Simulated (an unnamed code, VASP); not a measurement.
# Cross-check of NbC (Niobocarbide) between VASP and the unnamed code

Wanted: the spread between two codes on one cell, functional and k mesh.

Method: plane waves, with VASP 6.6.1 beside it; relaxation of cell and atoms at PBEsol, in the unnamed code.

## Step 1: The structure

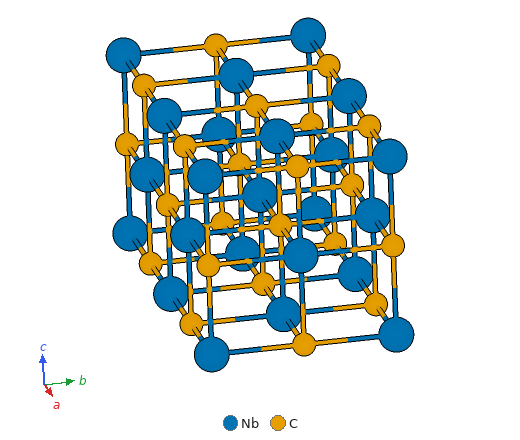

The starting structure, seen slightly off an axis (niobium blue, carbon orange). 2×1×1 cells are drawn. This picture shows the conventional cell, with its axes. Some periodic images of atoms are drawn too.

Coordinates:

```cif
data_structure
_symmetry_space_group_name_H-M 'Fm-3m'
_symmetry_Int_Tables_number 225
_cell_length_a 4.4483
_cell_length_b 4.4483
_cell_length_c 4.4483
_cell_angle_alpha 90.000
_cell_angle_beta 90.000
_cell_angle_gamma 90.000
_cell_volume 88.02
loop_
_atom_site_label
_atom_site_type_symbol
_atom_site_symmetry_multiplicity
_atom_site_Wyckoff_symbol
_atom_site_fract_x
_atom_site_fract_y
_atom_site_fract_z
_atom_site_occupancy
Nb1 Nb 4 a 0.00000 0.00000 0.00000 1
C1 C 4 b 0.50000 0.00000 0.00000 1
```

## Step 2: VASP: relaxation of cell and atoms, PBEsol

The relaxed volume is the usual yardstick between codes: its relative difference is about their pressure difference at one cell divided by the bulk modulus.

Lines of VASP's logs that name or quote its potential files are left out.

INCAR

```
SYSTEM = NbC
PREC = Accurate
ENCUT = 520
EDIFF = 1E-07
NELM = 100
ISMEAR = 1
SIGMA = 0.15
LREAL = .FALSE.
ALGO = Normal
GGA = PS
NBANDS = 14
LASPH = .TRUE.
LORBIT = 11
LWAVE = .FALSE.
LCHARG = .FALSE.
KPAR = 4
IBRION = 2
NSW = 50
ISIF = 3
EDIFFG = -0.005
```

POSCAR

```
NbC
1.0
    0.0000000000      2.2241252605      2.2241252605
    2.2241252605      0.0000000000      2.2241252605
    2.2241252605      2.2241252605      0.0000000000
Nb C
1 1
Direct
    0.0000000000      0.0000000000      0.0000000000
    0.5000000000      0.5000000000      0.5000000000
```

KPOINTS

```
Automatic mesh
0
Gamma
18 18 18
0 0 0
```

Potentials, in the order of the species: Nb_sv and C (PBE family, release 64).

Launch:

```bash
> mpirun -np 4 vasp_std
```

Numbers of over 12 decimals in the logs are rounded to 6 here.

Log:

```text
[banner, memory and clock lines left out]
running    4 mpi-ranks, on    1 nodes
 distrk:  each k-point on    1 cores,    4 groups
 distr:  one band on    1 cores,    1 groups

 POSCAR found type information on POSCAR NbC
 POSCAR found :  2 types and       2 ions
|                                                                             |
|               ----> ADVICE to this user running VASP <----                  |
|                                                                             |
|     You enforced a specific xc type in the INCAR file but a different       |
|     [... a line on the potential file left out ...]
|     I HOPE YOU KNOW WHAT YOU ARE DOING!                                     |
|                                                                             |

 LDA part: xc-table for (Slater+PW92), standard interpolation
 POSCAR, INCAR and KPOINTS ok, starting setup
 FFT: planning ... GRIDC
 FFT: planning ... GRID_SOFT
 FFT: planning ... GRID
 WAVECAR not read
 entering main loop
       N       E                     dE             d eps       ncg     rms          rms(c)
DAV:   1     0.140851377440E+03    0.14085E+03   -0.90346E+03  5468   0.121E+03
DAV:   2    -0.182551196265E+02   -0.15911E+03   -0.15101E+03  6512   0.426E+02
DAV:   3    -0.250280271326E+02   -0.67729E+01   -0.65725E+01  7914   0.762E+01
DAV:   4    -0.254336582284E+02   -0.40563E+00   -0.40500E+00  7864   0.179E+01
DAV:   5    -0.254454350972E+02   -0.11777E-01   -0.11772E-01  8184   0.235E+00    0.131E+01
DAV:   6    -0.219693051672E+02    0.34761E+01   -0.92473E+00  8358   0.322E+01    0.364E+00
DAV:   7    -0.218702840022E+02    0.99021E-01   -0.52391E-01  6866   0.781E+00    0.249E+00
DAV:   8    -0.218658495674E+02    0.44344E-02   -0.17285E-01  7462   0.381E+00    0.126E+00
DAV:   9    -0.218561863274E+02    0.96632E-02   -0.41871E-02  6446   0.161E+00    0.362E-01
DAV:  10    -0.218563703111E+02   -0.18398E-03   -0.26181E-03  8028   0.552E-01    0.873E-02
DAV:  11    -0.218563331393E+02    0.37172E-04   -0.16922E-04  7418   0.125E-01    0.190E-02
DAV:  12    -0.218563304909E+02    0.26484E-05   -0.87234E-06  7982   0.396E-02    0.458E-03
DAV:  13    -0.218563302695E+02    0.22140E-06   -0.47658E-07  6844   0.648E-03    0.174E-03
DAV:  14    -0.218563302306E+02    0.38875E-07   -0.77831E-08  4260   0.403E-03
   1 F= -.21856330E+02 E0= -.21856033E+02  d E =-.218563E+02
 curvature:   0.00 expect dE= 0.000E+00 dE for cont linesearch  0.000E+00
 trial: gam= 0.00000 g(F)=  0.543E-60 g(S)=  0.243E-05 ort = 0.000E+00 (trialstep = 0.100E+01)
 search vector abs. value=  0.243E-05
 reached required accuracy - stopping structural energy minimisation
```

OUTCAR, selected parts (step 2):

```text
ion  position               nearest neighbor table
   1  0.000  0.000  0.000-   2 2.22   2 2.22   2 2.22   2 2.22   2 2.22   2 2.22
   2  0.500  0.500  0.500-   1 2.22   1 2.22   1 2.22   1 2.22   1 2.22   1 2.22

  LATTYP: Found a face centered cubic cell.
 ALAT       =     4.4482505210

 Subroutine GETGRP returns: Found 48 space group operations
 (whereof 48 operations were pure point group operations)

The static configuration has the point symmetry O_h .

 Found    195 irreducible k-points:

   k-points           NKPTS =    195   k-points in BZ     NKDIM =    195   number of bands    NBANDS=     14

   dimension x,y,z NGX =    24 NGY =   24 NGZ =   24
   dimension x,y,z NGXF=    48 NGYF=   48 NGZF=   48

   ENCUT  =  520.0 eV  38.22 Ry    6.18 a.u.   5.85  5.85  5.85*2*pi/ulx,y,z

   NELECT =      17.0000    total number of electrons

 k-points in reciprocal lattice and weights: Automatic mesh
   0.00000000  0.00000000  0.00000000       0.000
   0.05555556  0.00000000  0.00000000       0.001
   0.11111111  0.00000000  0.00000000       0.001
   0.16666667  0.00000000  0.00000000       0.001
   0.22222222  0.00000000  0.00000000       0.001
   0.27777778  0.00000000  0.00000000       0.001
   0.33333333  0.00000000  0.00000000       0.001
   0.38888889  0.00000000  0.00000000       0.001
   0.44444444  0.00000000  0.00000000       0.001
[...]
-0.27777778  0.44444444  0.22222222       0.004
  -0.27777778  0.50000000  0.22222222       0.002

 average (electrostatic) potential at core
       1 -76.4356       2 -42.3450

 E-fermi :  12.6888

 k-point     1 :       0.0000    0.0000    0.0000
  band No.  band energies     occupation
    ...
      7      11.3187      2.00000
      8      11.3187      2.00000
      9      12.4549      2.04991
     10      12.4549      2.04991
     11      12.4549      2.04991
     12      13.0366     -0.00501
     13      13.0366     -0.00501
     14      20.4576      0.00000

 k-point     2 :       0.0556    0.0000    0.0000
  band No.  band energies     occupation
    ...
      7      11.2062      2.00000
      8      11.2062      2.00000
      9      11.9015      2.00000
     10      11.9015      2.00000
     11      12.6798      1.10186
     12      13.8622     -0.00000
     13      13.8622     -0.00000
     14      20.6044      0.00000

 k-point     3 :       0.1111    0.0000    0.0000
  band No.  band energies     occupation
    ...
      6      10.1745      2.00000
      7      10.5596      2.00000
      8      10.5596      2.00000
      9      11.8681      2.00000
     10      11.8681      2.00000
     11      13.0228     -0.00719
     12      15.0134     -0.00000
     13      15.0134     -0.00000
     14      20.9959      0.00000

  Total       -0.0057973     -0.0057973     -0.0057973      0.0000000     -0.0000000      0.0000000
  in kB       -0.4221133     -0.4221133     -0.4221133      0.0000000     -0.0000000      0.0000000
  external PRESSURE =      -0.4221133 kB  Pullay stress =       0.0000000 kB

  energy-cutoff  :      520.00
  volume of cell :       22.00
      direct lattice vectors                 reciprocal lattice vectors
     0.000000000  2.224125261  2.224125261    -0.224807482  0.224807482  0.224807482
     2.224125261  0.000000000  2.224125261     0.224807482 -0.224807482  0.224807482
     2.224125261  2.224125261  0.000000000     0.224807482  0.224807482 -0.224807482

 POSITION                                       TOTAL-FORCE (eV/Angst)
 -----------------------------------------------------------------------------------
      0.00000      0.00000      0.00000        -0.000000      0.000000     -0.000000
      2.22413      2.22413      2.22413         0.000000     -0.000000      0.000000
 -----------------------------------------------------------------------------------
    total drift:                                0.000000     -0.000000     -0.000000

  FREE ENERGIE OF THE ION-ELECTRON SYSTEM (eV)
  ---------------------------------------------------
  free  energy   TOTEN  =       -21.8563302306 eV

  energy  without entropy=      -21.8554400057  energy(sigma->0) =      -21.85603349

 reached required accuracy - stopping structural energy minimisation

 total charge
# of ion       s       p       d       tot
------------------------------------------
    1        2.170   6.088   2.418  10.675
    2        0.876   1.533   0.000   2.409
--------------------------------------------------
tot          3.046   7.621   2.418  13.085

[... 3 further parts left out ...]
```

## Step 3: unnamed code: relaxation of cell and atoms, PBEsol

The unnamed code runs on its default PAW (the set named soft_2) files.

The same cell, functional, mesh and smearing now go to the unnamed code, which takes its cutoff from its data sets.

input.yaml

```yaml
crystal:
  lattice:
    - [0.0, 2.2241252605, 2.2241252605]
    - [2.2241252605, 0.0, 2.2241252605]
    - [2.2241252605, 2.2241252605, 0.0]
  atoms:
    - { symbol: Nb, position: [0.0, 0.0, 0.0] }
    - { symbol: C, position: [0.5, 0.5, 0.5] }
hamiltonian:
  xc: pbesol
  pseudopotentials: { kind: paw }
kpoints:
  mp_grid: { grid: [18, 18, 18] }
scf:
  occupations: { method: methfessel_paxton, width: 0.15 }
relax:
  f_tol: 0.01
  max_steps: 60
  cell: { stress_tol: 0.05 }
output:
  forces: true
  stress: true
```

Launch:

```bash
> dft run input.yaml --threads 4 --pin off --max-ram 9216MiB --backend cpu --events-out ev --progress --plain --runs-dir out
```

Log:

```text
Engine: dft, aarch64-unknown-linux-gnu
Pseudopotentials: kind: paw
Pseudopotential: Nb, paw, valence charge 13, recommended cutoff 420 eV (normal), Nb.paw
Pseudopotential: C, paw, valence charge 4, recommended cutoff 420 eV (normal), C.paw
Functional definition: PBEsol
  exchange = pbesol_x
  correlation = pbesol_c
Crystal: 2 atoms, lattice volume = 22.004 Å³
Basis set: ecut = 420 eV, 411 PW (Γ), exchange–correlation on 48×48×48 points (8 copies of the dense FFT grid, shifted against one another)
Bands: 13, of which v1, the nominal top of the filled ones, is band 9 counted from 1 (8 counted from 0)
Symmetry: 48 space group operations
Space group: Fm-3m (ITA 225), of the structure as read, at distance tolerance 2.8e-5 Å
k-points: 195 of 5832
Non-local potential: Nb, projectors of the file, l = 0: 3, l = 1: 2, l = 2: 2, l = 3: 1
Non-local potential: C, projectors of the file, l = 0: 2, l = 1: 2, l = 2: 1
PAW form: soft (Blöchl's): semilocal exchange-correlation on the pseudo side does not see the compensation charge
PAW frozen core: Nb, regenerated for the run's functional, and the local potential with it (the file was generated under x = pbe(κ = 0.804, μ = 0.219515), c = pbe(β = 0.066725))
PAW frozen core: C, regenerated for the run's functional, and the local potential with it (the file was generated under x = pbe(κ = 0.804, μ = 0.219515), c = pbe(β = 0.066725))
PAW one-centre angular grid: Nb, 590 points (default); XC on 64 Gauss nodes
PAW one-centre angular grid: C, 110 points (default); XC on 64 Gauss nodes
Initial density: superposition of atomic densities (neutral atoms: chi_scale 0, normalization atom), corrected by the library's trained network
Initial wavefunctions: pseudopotential atomic-orbital guess
Functional: x = pbesol(κ = 0.804, μ = 0.123457), c = pbesol(β = 0.046)
SCF iter   1: F=—  HF=-4743.386271 eV  |F-HF|=—  |Δ(HF+E_count)|=         —  Δρ=5.85e-3  dr2=7.36e-3  ethr=1.77e-3  ⟨swp⟩=5.0  Hψ=29408  notcnv=0  defer=39
automatic band count: the SCF goes on with 17 bands, as 13 were too few: the levels above may hold too much charge
preconditioner: auto → none  [metal: Δε(μ)=0.029 eV  Ē_g=14.091 eV  σ=0.150 eV  W_gap=0.17  n_scr=8 (ndim 8)  ℏωp=23.7 eV  f_vac=0.000  D(μ)=0.87/eV (n_scr^D=8)  sad-step TF]
SCF iter   2: F=—  HF=-4743.385154 eV  |F-HF|=—  |Δ(HF+E_count)|=   1.12e-3  S|Δr|=    0.00e0  Δρ=3.88e-3  dr2=3.55e-3  ethr=4.33e-5  ⟨swp⟩=1.0  Hψ=4875  notcnv=0  defer=39
SCF iter   3: F=—  HF=-4743.384318 eV  |F-HF|=—  |Δ(HF+E_count)|=   8.36e-4  S|Δr|=    0.00e0  Δρ=4.85e-4  dr2=3.25e-5  ethr=2.09e-5  ⟨swp⟩=1.9  Hψ=3200  notcnv=0  defer=39
SCF iter   4: F=—  HF=-4743.384308 eV  |F-HF|=—  |Δ(HF+E_count)|=   1.10e-5  S|Δr|=    0.00e0  Δρ=1.05e-4  dr2=1.54e-6  ethr=1.91e-7  ⟨swp⟩=2.9  Hψ=4476  notcnv=0  defer=39
SCF iter   5: F=-4743.384307 eV  HF=-4743.384307 eV  |F-HF|=1.35e-8  |Δ(HF+E_count)|=   6.83e-8  S|Δr|=    0.00e0  Δρ=1.28e-5  dr2=2.11e-8  ethr=5.88e-10  ⟨swp⟩=4.0  Hψ=9091  notcnv=0
SCF 1 converged in 5 iterations: F = -4743.384307 eV  dr2 = 2.11e-8
  greatest PAW one-centre occupation: 0.998 electrons in one spin orbital (limit 2), on the Nb atom at site 0 (counted from 0), in its partial waves of l = 0
relax step   1: F+E_penalty+E_count = -4743.38430745 eV  Δ(F+E_penalty+E_count) = +0.000e0 eV  max|allowed force component| = 3.517e-30 eV/Å  Δτ_max = 0.0000 Å  P = +0.339 GPa  Ω = 22.004 Å³  (5 SCF iters, dr2 threshold 1.00e-7 eV, accepted)
[...]
relax step   2: F+E_penalty+E_count = -4743.38427599 eV  Δ(F+E_penalty+E_count) = +3.146e-5 eV  max|allowed force component| = 2.334e-30 eV/Å  Δτ_max = 0.0000 Å  P = -0.165 GPa  Ω = 22.039 Å³  energy of the carried Pulay correction = -5.029e-5 eV  (3 SCF iters, dr2 threshold 2.00e-7 eV, accepted)
[...]
relax step   3: F+E_penalty+E_count = -4743.38429825 eV  Δ(F+E_penalty+E_count) = -2.226e-5 eV  max|allowed force component| = 1.643e-30 eV/Å  Δτ_max = 0.0000 Å  P = -0.000 GPa  Ω = 22.028 Å³  energy of the carried Pulay correction = -3.385e-5 eV  (3 SCF iters, dr2 threshold 6.77e-8 eV, accepted)
[...]
relax step   4: F+E_penalty+E_count = -4743.38431648 eV  Δ(F+E_penalty+E_count) = -1.824e-5 eV  max|allowed force component| = 1.545e-30 eV/Å  Δτ_max = 0.0000 Å  P = +0.002 GPa  Ω = 22.028 Å³  stress off target by 1.66e-3 GPa  SCF on the basis re-selected at this cell (its energy is not comparable with the rows above)  (4 SCF iters)
basis re-selected at this cell: Δ(F+E_penalty+E_count) = -1.824e-5 eV, ΔP = +0.002 GPa vs the last step (what re-selecting the basis moved, of the pressure what is left beyond the Pulay correction that the steps carried, after the strain that the cell walked since its last selection, with what the two solves' SCF thresholds leave and, on support functions, any second-order correction that the steps lacked; it is no m [...]
SCF converged after 4 iterations
Stability not checked: this state was not tested for a lower state beside it, because cold or Methfessel-Paxton smearing, or corrected tetrahedra, fill the levels in a way that the test cannot read (fill_not_monotonic; see scf.lower_state_search)
Free energy (F): -4743.384316 eV
Harris-Foulkes:  -4743.384316 eV  (|F-HF|=3.64e-12)
Internal energy: -4743.383423 eV  (E = F + TS)
E sigma→0 (E₀):  -4743.384093 eV
Entropy (-TS):   -0.000893 eV (-0.447 meV/atom)
Fermi energy:    18.968100 eV
--- Per-component energies (eV) ---
  E_band       = -29.595983
  E_kinetic    = 485.135887
  E_local      = -693.298567  (includes V_loc(G=0)·N_el)
  E_nonlocal   = 145.649732
  E_hartree    = 210.521703
  E_xc         = -223.978085
  E_vxc        = -274.217482  (∫ρ·V_xc dr)
  E_paw        = -3111.861155  (= ΣΔE_a)
  E_vpaw       = -113.908959  (= ΣTr[D̂ρ^β])
  E_aug_tail   = 0.000011  (compensation charges beyond the density's cutoff)
  E_ewald      = -1555.762760
  E_core_change = 0.209809  (= ΣΔE_core)
  E_smearing   = -0.000893  (= −TS)
  E_closure    = 0.000000  (closes the sum)
  Σ components = -4743.384316   (vs F -4743.384316, Δ=0.00e0)
--- Forces (eV/Å), atoms counted from 1 ---
  atom   1  Nb    -0.00000000     0.00000000    -0.00000000
  atom   2  C      0.00000000    -0.00000000     0.00000000
  max |Σ_I F_I| component: 1.12e-30 eV/Å
--- Stress (GPa, compression-positive) ---
        0.001662      -0.000000      -0.000000
       -0.000000       0.001662       0.000000
       -0.000000      -0.000000       0.001662
  P = ⅓ Tr σ = 0.0017 GPa (0.017 kbar)
--- Relaxed structure (3 steps of the walk, 3 accepted, 1 SCFs on fresh bases) ---
  F+E_penalty+E_count = -4743.38431648 eV   max|allowed force component| = 1.545e-30 eV/Å   (the final SCF, on the basis selected at the relaxed cell)
  cell:  # Å, volume = 22.0275 Å³
    - [0, 2.224908, 2.224908]
    - [2.224908, 0, 2.224908]
    - [2.224908, 2.224908, 0]
  atoms:
    - { symbol: Nb, position: [0, 0, 0] }
    - { symbol: C, position: [0.5, 0.5, 0.5] }
```

Wall time 3.3 s (4 threads of Arm Neoverse V2, shared host); peak memory 0.37 GiB; 11 s of CPU time.

## Step 4: Side by side

Known differences besides the PAW data sets themselves: both relaxations stop at a tolerance, which leaves soft axes loose, and VASP keeps its plane-wave basis; the cutoff is 420 eV in the unnamed code and 520 eV in VASP; the unnamed code makes its cores anew for this functional, VASP keeps those of its PBE data sets; the unnamed code adds a Pulay correction to the stress that steers its cell, VASP none. Total energies have different zeros and are not compared.

Both answers:

```tsv
quantity	unnamed code	VASP	difference
volume (Å³)	22.03	22.00	+0.11 %
edge a after relaxation, in the typed setting (Å)	3.147	3.145	+0.03 %
```

The walks stopped with 0.00 GPa left in the unnamed code and -0.04 GPa in VASP; each walk ends within a tolerance, so the volume difference is uncertain by about these residues over the bulk modulus, most in soft cells.

## Step 5: Outcome

```
difference in volume (relaxation of cell and atoms, PBEsol) : 0.11 %
```

**Reading.** The difference in volume is 0.11 % (relaxation of cell and atoms, PBEsol), within the 1.2 % picked in this series as the mark of a large difference, as far as the stopping tolerances let one tell. How closely two codes agree says nothing of how well the functional describes the real material.

[Lines on the potential files, build, host, timing and source positions are cut from VASP's logs without a mark.]

[Logs are printed without paths, hosts, clocks, repeated set-up lines and the standing remarks that a program may print on its own settings, such as how far it seeks lower states.]

[Hosts, paths, dates, database ids (printed as entryN), source tags and the programs' standing remarks are cut or masked in the printed files.]
